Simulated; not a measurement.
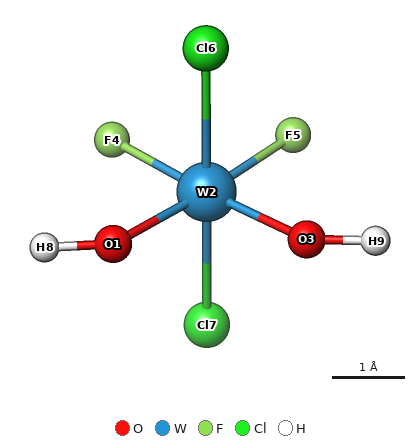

Figure 1. The starting structure (ball-and-stick view, seen at a tilt; atoms are numbered from 1 in the order of the input). Sticks mark near contacts. Bond lengths as drawn: Cl–W 2.32 Å, F–W 1.86 Å, H–O 0.96 Å and O–W 1.84 Å.

## Molecular dynamics of WH₂Cl₂O₂F₂ (part 1 of 2)

The run: molecular dynamics of WH₂Cl₂O₂F₂, SMILES [OH][W]([OH])([F])([F])([Cl])[Cl]. Method and program: RKS PBE-d3bjatm/def2-SVP.

The geometry comes from this level: PBE0-D4/def2-TZVP. Figures and captions count atoms from 1; the log counts them from 0 in places.

The input:
```yaml
crystal:
  periodic: [false, false, false]
  atoms:
    - {symbol: O, position_ang: [-0.875697, -1.442921, -0.009513]}
    - {symbol: W, position_ang: [-0.022458, 0.181256, -0.148122]}
    - {symbol: O, position_ang: [1.076668, -0.116676, 1.294950]}
    - {symbol: F, position_ang: [-1.073410, 0.608461, -1.625731]}
    - {symbol: F, position_ang: [0.752181, 1.855256, -0.408485]}
    - {symbol: Cl, position_ang: [-1.613066, 1.231980, 1.165552]}
    - {symbol: Cl, position_ang: [1.543649, -0.663992, -1.628910]}
    - {symbol: H, position_ang: [-1.564772, -1.950342, -0.442379]}
    - {symbol: H, position_ang: [1.776914, 0.296988, 1.802638]}
basis:
  gaussian: {orbitals: def2-SVP}
hamiltonian: {xc: {name: PBE}, dispersion: d3bjatm}
md: {timestep: 1 fs, n_steps: 30, ensemble: nve, temperature: 500, initial_velocities: maxwell_boltzmann, seed: 978}
```

Command:
```bash
dft run in.yaml --threads 4 --pin off --events-out ev --progress --plain --max-ram 11315MiB
```

Log:
```
Functional definition: PBE
  name "PBE"
  cite "Perdew, Burke & Ernzerhof, Phys. Rev. Lett. 77, 3865 (1996) doi:10.1103/PhysRevLett.77.3865"
  parent pbe
  parameter kappa = 0.804
  parameter beta = 0.06672455060314922
  exchange = pbe_x(kappa = kappa, mu = beta*pi^2/3)
  correlation = pbe_c(beta = beta)
1395 factors; their error is unknown
mean field evaluation 1: about -36388.8332 eV, gradient 9.6e1 eV
mean field evaluation 2: about -36084.7569 eV, gradient 3.3e2 eV
mean field evaluation 4: about -36401.5738 eV, gradient 4.5e1 eV
mean field evaluation 8: about -36405.1029 eV, gradient 5.2e-1 eV
mean field evaluation 16: about -36405.0230 eV, gradient 1.6e-2 eV
mean field -36405.02302646 eV, -1337.8599200117 hartree, gradient 1.6e-5 eV, S^2 0.000000; 0 other end points of the search recorded, 0 dependent functions left out
the calculation of the forces begins
reference -36405.02309861 eV, -1337.8599226628 hartree; 42, 42 occupied and 92, 92 virtual orbitals, 1395 factors
md step     0: t =     0.00 fs  T =   500.0 K  F+E_penalty+E_count = -36405.29845373 eV  E_kin = 0.452410 eV  conserved = -36404.84604373 eV  (35 SCF iters)
these checks for a lower state are left out or cut short: starts, cluster_reference, orbital_swaps, neighbouring_geometries, increment
1395 factors; their error is unknown
mean field -36405.00898854 eV, -1337.8594041275 hartree, gradient 1.9e-5 eV, S^2 0.000000; 0 other end points of the search recorded, 0 dependent functions left out
the calculation of the forces begins
reference -36405.00906066 eV, -1337.8594067777 hartree; 42, 42 occupied and 92, 92 virtual orbitals, 1395 factors
md step     1: t =     1.00 fs  T =   486.9 K  F+E_penalty+E_count = -36405.28436145 eV  E_kin = 0.440524 eV  conserved = -36404.84383747 eV  (32 SCF iters, 13 dispersion substeps)
[... from here on the SCF iterations and repeated set-up lines of each step are left out, up to the last step ...]
md step     2: t =     2.00 fs  T =   474.7 K  F+E_penalty+E_count = -36405.27263526 eV  E_kin = 0.429536 eV  conserved = -36404.84309890 eV  (33 SCF iters, 13 dispersion substeps)
md step     3: t =     3.00 fs  T =   475.5 K  F+E_penalty+E_count = -36405.27494696 eV  E_kin = 0.430247 eV  conserved = -36404.84470033 eV  (33 SCF iters, 13 dispersion substeps)
md step     4: t =     4.00 fs  T =   471.5 K  F+E_penalty+E_count = -36405.27150503 eV  E_kin = 0.426617 eV  conserved = -36404.84488823 eV  (33 SCF iters, 13 dispersion substeps)
md step     5: t =     5.00 fs  T =   456.8 K  F+E_penalty+E_count = -36405.25778221 eV  E_kin = 0.413359 eV  conserved = -36404.84442316 eV  (33 SCF iters, 13 dispersion substeps)
md step     6: t =     6.00 fs  T =   439.4 K  F+E_penalty+E_count = -36405.24125876 eV  E_kin = 0.397599 eV  conserved = -36404.84365995 eV  (33 SCF iters, 13 dispersion substeps)
md step     7: t =     7.00 fs  T =   431.9 K  F+E_penalty+E_count = -36405.23400401 eV  E_kin = 0.390775 eV  conserved = -36404.84322923 eV  (33 SCF iters, 13 dispersion substeps)
md step     8: t =     8.00 fs  T =   434.9 K  F+E_penalty+E_count = -36405.23884235 eV  E_kin = 0.393531 eV  conserved = -36404.84531142 eV  (33 SCF iters, 13 dispersion substeps)
md step     9: t =     9.00 fs  T =   421.9 K  F+E_penalty+E_count = -36405.22753254 eV  E_kin = 0.381773 eV  conserved = -36404.84575978 eV  (33 SCF iters, 13 dispersion substeps)
md step    10: t =    10.00 fs  T =   389.2 K  F+E_penalty+E_count = -36405.19523104 eV  E_kin = 0.352186 eV  conserved = -36404.84304506 eV  (33 SCF iters, 13 dispersion substeps)
md step    11: t =    11.00 fs  T =   368.2 K  F+E_penalty+E_count = -36405.17648476 eV  E_kin = 0.333180 eV  conserved = -36404.84330496 eV  (33 SCF iters, 13 dispersion substeps)
md step    12: t =    12.00 fs  T =   359.7 K  F+E_penalty+E_count = -36405.17033944 eV  E_kin = 0.325489 eV  conserved = -36404.84485069 eV  (33 SCF iters, 13 dispersion substeps)
md step    13: t =    13.00 fs  T =   342.7 K  F+E_penalty+E_count = -36405.15496634 eV  E_kin = 0.310061 eV  conserved = -36404.84490527 eV  (33 SCF iters, 13 dispersion substeps)
md step    14: t =    14.00 fs  T =   313.0 K  F+E_penalty+E_count = -36405.12747209 eV  E_kin = 0.283180 eV  conserved = -36404.84429256 eV  (33 SCF iters, 13 dispersion substeps)
md step    15: t =    15.00 fs  T =   282.5 K  F+E_penalty+E_count = -36405.09863994 eV  E_kin = 0.255613 eV  conserved = -36404.84302702 eV  (34 SCF iters, 13 dispersion substeps)
md step    16: t =    16.00 fs  T =   268.9 K  F+E_penalty+E_count = -36405.08667251 eV  E_kin = 0.243331 eV  conserved = -36404.84334133 eV  (33 SCF iters, 13 dispersion substeps)
md step    17: t =    17.00 fs  T =   263.9 K  F+E_penalty+E_count = -36405.08481406 eV  E_kin = 0.238817 eV  conserved = -36404.84599747 eV  (33 SCF iters, 13 dispersion substeps)
md step    18: t =    18.00 fs  T =   236.5 K  F+E_penalty+E_count = -36405.05902347 eV  E_kin = 0.213983 eV  conserved = -36404.84504038 eV  (33 SCF iters, 13 dispersion substeps)
md step    19: t =    19.00 fs  T =   198.9 K  F+E_penalty+E_count = -36405.02226740 eV  E_kin = 0.179962 eV  conserved = -36404.84230538 eV  (33 SCF iters, 13 dispersion substeps)
md step    20: t =    20.00 fs  T =   184.7 K  F+E_penalty+E_count = -36405.01055431 eV  E_kin = 0.167156 eV  conserved = -36404.84339792 eV  (33 SCF iters, 13 dispersion substeps)
md step    21: t =    21.00 fs  T =   183.7 K  F+E_penalty+E_count = -36405.01111244 eV  E_kin = 0.166180 eV  conserved = -36404.84493205 eV  (37 SCF iters, 13 dispersion substeps)
md step    22: t =    22.00 fs  T =   171.6 K  F+E_penalty+E_count = -36405.00013948 eV  E_kin = 0.155278 eV  conserved = -36404.84486179 eV  (33 SCF iters, 13 dispersion substeps)
md step    23: t =    23.00 fs  T =   147.9 K  F+E_penalty+E_count = -36404.97744790 eV  E_kin = 0.133778 eV  conserved = -36404.84366986 eV  (33 SCF iters, 13 dispersion substeps)
md step    24: t =    24.00 fs  T =   133.2 K  F+E_penalty+E_count = -36404.96265728 eV  E_kin = 0.120478 eV  conserved = -36404.84217900 eV  (34 SCF iters, 13 dispersion substeps)
md step    25: t =    25.00 fs  T =   145.6 K  F+E_penalty+E_count = -36404.97558102 eV  E_kin = 0.131700 eV  conserved = -36404.84388112 eV  (33 SCF iters, 13 dispersion substeps)
md step    26: t =    26.00 fs  T =   160.6 K  F+E_penalty+E_count = -36404.99173408 eV  E_kin = 0.145282 eV  conserved = -36404.84645206 eV  (33 SCF iters, 13 dispersion substeps)
md step    27: t =    27.00 fs  T =   148.6 K  F+E_penalty+E_count = -36404.97850392 eV  E_kin = 0.134429 eV  conserved = -36404.84407476 eV  (34 SCF iters, 13 dispersion substeps)
md step    28: t =    28.00 fs  T =   138.5 K  F+E_penalty+E_count = -36404.96724528 eV  E_kin = 0.125344 eV  conserved = -36404.84190171 eV  (34 SCF iters, 13 dispersion substeps)
md step    29: t =    29.00 fs  T =   159.1 K  F+E_penalty+E_count = -36404.98782158 eV  E_kin = 0.143953 eV  conserved = -36404.84386871 eV  (34 SCF iters, 13 dispersion substeps)
these checks for a lower state are left out or cut short: starts, cluster_reference, orbital_swaps, neighbouring_geometries, increment
1395 factors; their error is unknown
mean field evaluation 256: about -36404.7449 eV, gradient 1.5e-1 eV
mean field -36404.74489307 eV, -1337.8496987980 hartree, gradient 1.2e-5 eV, S^2 0.000000; 0 other end points of the search recorded, 0 dependent functions left out
the calculation of the forces begins
reference -36404.74496525 eV, -1337.8497014507 hartree; 42, 42 occupied and 92, 92 virtual orbitals, 1395 factors
1395 factors; their error is unknown
mean field -36404.74489307 eV, -1337.8496987980 hartree, gradient 1.2e-5 eV, S^2 0.000000; 1 other end points of the search recorded, 0 dependent functions left out
the calculation of the forces begins
reference -36404.74496525 eV, -1337.8497014507 hartree; 42, 42 occupied and 92, 92 virtual orbitals, 1395 factors
md step    30: t =    30.00 fs  T =   186.8 K  F+E_penalty+E_count = -36405.01440618 eV  E_kin = 0.168989 eV  conserved = -36404.84541700 eV  (37 SCF iters, 13 dispersion substeps)
```

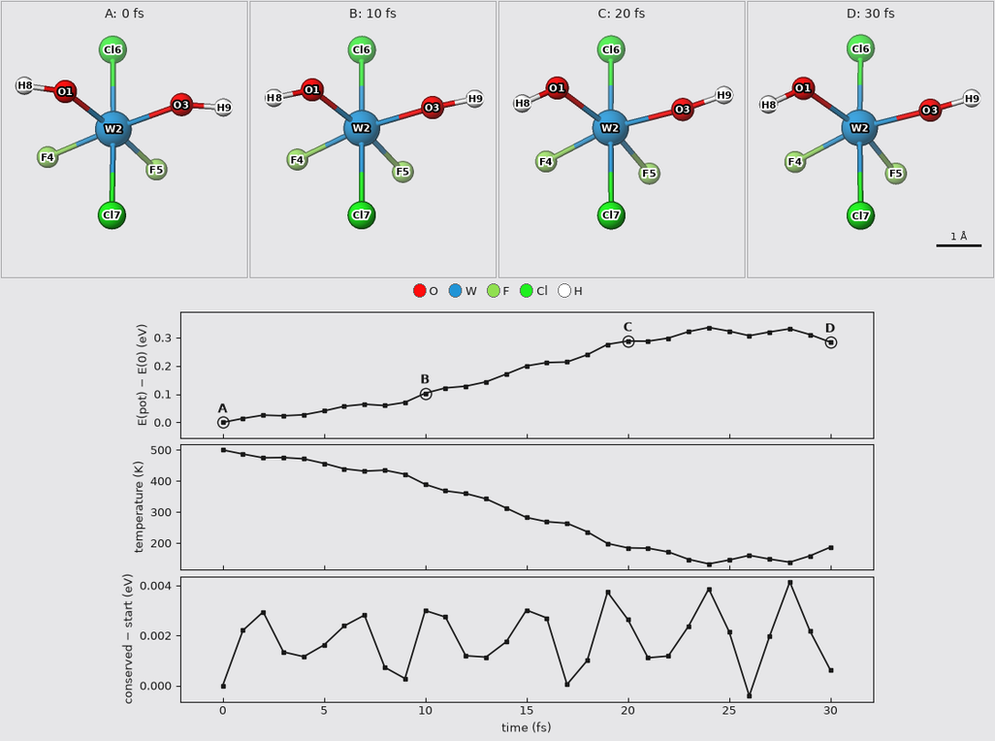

Figure 2. Frames of the molecular dynamics (ball-and-stick, seen at a tilt) above the curves, on which the letters mark them. The trajectory kept here has 31 frames over 30 fs. The temperature starts at 500 K, ranges from 133 to 500 K and averages 188 K over the second half. The potential energy ends 0.284 eV above its first value. The conserved quantity stays within 0.0045 eV. After an unweighted best fit of the last frame on the first, the root-mean-square displacement is 0.20 Å.

```
Total energy: -36405.01447837 eV, -1337.8596058749 hartree
Atom 0 at    -1.060336    -1.483190    -0.070982 Å, force     1.250586     1.004419    -0.366761 eV/Å
Atom 1 at    -0.035519     0.178153    -0.125071 Å, force    -0.239851    -0.023627    -1.880616 eV/Å
Atom 2 at     1.203693    -0.097580     1.226402 Å, force    -0.071997     0.148900     1.238345 eV/Å
Atom 3 at    -0.995997     0.677404    -1.702384 Å, force    -0.260695    -0.731509     0.584091 eV/Å
Atom 4 at     0.671669     1.893530    -0.580584 Å, force     0.216142    -0.449501     0.754016 eV/Å
Atom 5 at    -1.588605     1.216284     1.212281 Å, force    -0.125425     0.079931     0.300154 eV/Å
Atom 6 at     1.605921    -0.668260    -1.599151 Å, force    -0.267338    -0.269640     0.015664 eV/Å
Atom 7 at    -1.266487    -2.109597    -0.801102 Å, force    -0.020646     0.334041     0.254729 eV/Å
Atom 8 at     1.783320     0.039498     2.019390 Å, force    -0.480775    -0.093014    -0.899621 eV/Å
Dipole moment:     0.171600    -0.514875     0.611487 e Å
```

Trajectory as extended XYZ (Å, eV, eV/Å), 22 of the 31 frames kept, from step=0 to step=30:
```
9
Properties=species:S:1:pos:R:3:forces:R:3 step=0 time_fs=0.0 energy=-36405.29845 temperature=500.0
O    -0.8757   -1.4429   -0.0095   -0.0641  -0.5177   0.2780
W    -0.0225    0.1813   -0.1481   -0.0019   0.0175  -0.0131
O     1.0767   -0.1167    1.2950    0.1789  -0.3409   0.4347
F    -1.0734    0.6085   -1.6257   -0.5233   0.2130  -0.7358
F     0.7522    1.8553   -0.4085    0.3861   0.8343  -0.1298
Cl   -1.6131    1.2320    1.1656   -0.3858   0.2357   0.3372
Cl    1.5436   -0.6640   -1.6289    0.3847  -0.2271  -0.3448
H    -1.5648   -1.9503   -0.4424   -0.5446  -0.4780  -0.2898
H     1.7769    0.2970    1.8026    0.5700   0.2633   0.4634
9
Properties=species:S:1:pos:R:3:forces:R:3 step=1 time_fs=1.0 energy=-36405.28436 temperature=486.9
O    -0.8808   -1.4374   -0.0091    0.4614  -0.2091   0.6659
W    -0.0239    0.1801   -0.1471    0.2570   0.3349  -0.0110
O     1.0840   -0.1169    1.2904    0.8275   0.0903   0.9701
F    -1.0682    0.6128   -1.6280   -0.5379   0.1740  -0.7148
F     0.7494    1.8588   -0.4165    0.3438   0.7157  -0.0958
Cl   -1.6107    1.2303    1.1652   -0.4094   0.2622   0.3718
Cl    1.5453   -0.6629   -1.6270    0.3706  -0.2480  -0.3539
H    -1.5339   -1.9451   -0.4641   -1.1359  -0.9594  -0.7095
H     1.7867    0.2923    1.8347   -0.1771  -0.1606  -0.1228
9
Properties=species:S:1:pos:R:3:forces:R:3 step=3 time_fs=3.0 energy=-36405.27495 temperature=475.5
O    -0.8902   -1.4269   -0.0072   -0.4666  -1.1697   0.0461
W    -0.0267    0.1779   -0.1449    0.7668   0.9505  -0.0181
O     1.1004   -0.1171    1.2833    1.3469   0.5095   1.5589
F    -1.0585    0.6219   -1.6335   -0.5458   0.0871  -0.6392
F     0.7443    1.8671   -0.4327    0.2533   0.4598  -0.0192
Cl   -1.6062    1.2270    1.1648   -0.4488   0.3134   0.4367
Cl    1.5489   -0.6610   -1.6234    0.3386  -0.2841  -0.3649
H    -1.5035   -1.9614   -0.5276   -0.3110  -0.3120  -0.1382
H     1.7959    0.2755    1.8906   -0.9332  -0.5545  -0.8621
9
Properties=species:S:1:pos:R:3:forces:R:3 step=4 time_fs=4.0 energy=-36405.27150 temperature=471.5
O    -0.8951   -1.4224   -0.0060   -1.1882  -1.9308  -0.6050
W    -0.0281    0.1768   -0.1439    1.0095   1.2217  -0.0274
O     1.1098   -0.1168    1.2811    1.0083   0.4051   1.3436
F    -1.0540    0.6264   -1.6368   -0.5371   0.0380  -0.5806
F     0.7419    1.8716   -0.4408    0.2048   0.3224   0.0244
Cl   -1.6042    1.2255    1.1648   -0.4609   0.3340   0.4646
Cl    1.5508   -0.6602   -1.6218    0.3175  -0.2977  -0.3622
H    -1.4960   -1.9768   -0.5638    0.3820   0.3357   0.4947
H     1.7880    0.2595    1.9072   -0.7359  -0.4284  -0.7521
9
Properties=species:S:1:pos:R:3:forces:R:3 step=6 time_fs=6.0 energy=-36405.24126 temperature=439.4
O    -0.9074   -1.4174   -0.0050   -1.5703  -2.4937  -1.1849
W    -0.0307    0.1749   -0.1417    1.4394   1.6420  -0.0550
O     1.1300   -0.1155    1.2788   -0.5438  -0.2179  -0.0545
F    -1.0460    0.6356   -1.6441   -0.4948  -0.0741  -0.4201
F     0.7375    1.8810   -0.4570    0.1019   0.0317   0.1217
Cl   -1.6005    1.2228    1.1651   -0.4655   0.3572   0.5052
Cl    1.5549   -0.6587   -1.6189    0.2587  -0.3157  -0.3358
H    -1.4664   -1.9940   -0.6179    0.7767   0.8213   1.0307
H     1.7562    0.2182    1.9234    0.4977   0.2491   0.3927
```

Cost: the run behind this (9 atoms in its input) took 71 s on 4 threads of Arm Neoverse V1. The host was shared, and the program was a development build.
